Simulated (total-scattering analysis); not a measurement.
# Aqueous KF at different concentrations

Here are three simulated samples of aqueous KF at 300 K that differ in molality. The method: classical molecular dynamics, Joung-Cheatham ions (J. Phys. Chem. B 112, 9020 (2008)); SPC/E water (Berendsen, Grigera and Straatsma, J. Phys. Chem. 91, 6269 (1987)). Each curve is an average over some 12 ps.

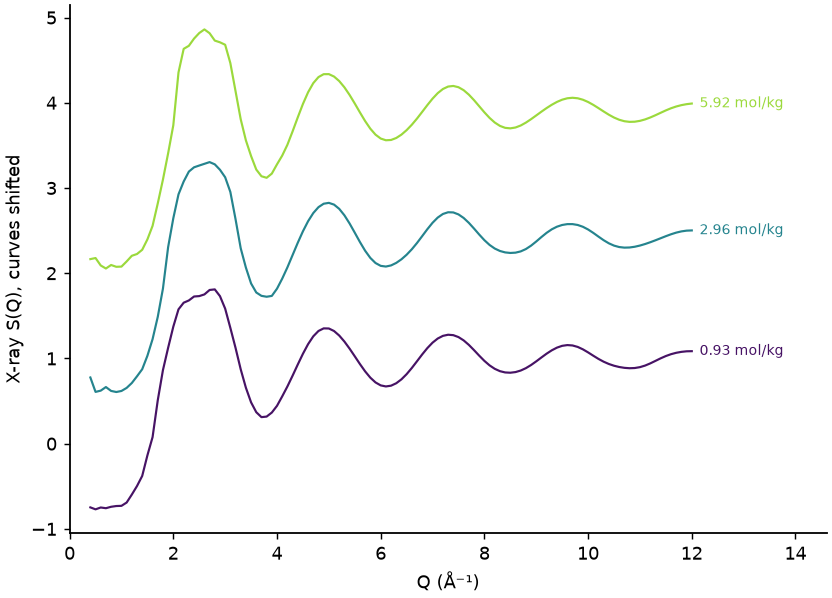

| molality (mol/kg) | density (g/cm³) | highest peak of S(Q) (Å⁻¹) | S there |
| --- | --- | --- | --- |
| 0.93 | 1.06 | 2.75 | 1.83 |
| 2.96 | 1.18 | 2.69 | 1.89 |
| 5.92 | 1.31 | 2.60 | 1.96 |

The density rises by 23 % from 0.93 mol/kg to 5.92 mol/kg. The highest peak of the X-ray S(Q) goes from 1.83 to 1.96. S(Q) may fall below zero in this (Faber–Ziman) form, because a smooth part from the difference between the atoms, ⟨f²⟩ − ⟨f⟩², is taken off first.

Measured cost of this study's runs, whether or not they are used above (LAMMPS, dynamics of 21800 steps in all), all on 1 thread of Arm Neoverse V1, shared host:

| formula | atoms | wall time |
| --- | --- | --- |
| KH120O60F | 910 | 89 s |
| K4H150O75F4 | 932 | 91 s |
| K8H150O75F8 | 964 | 93 s |
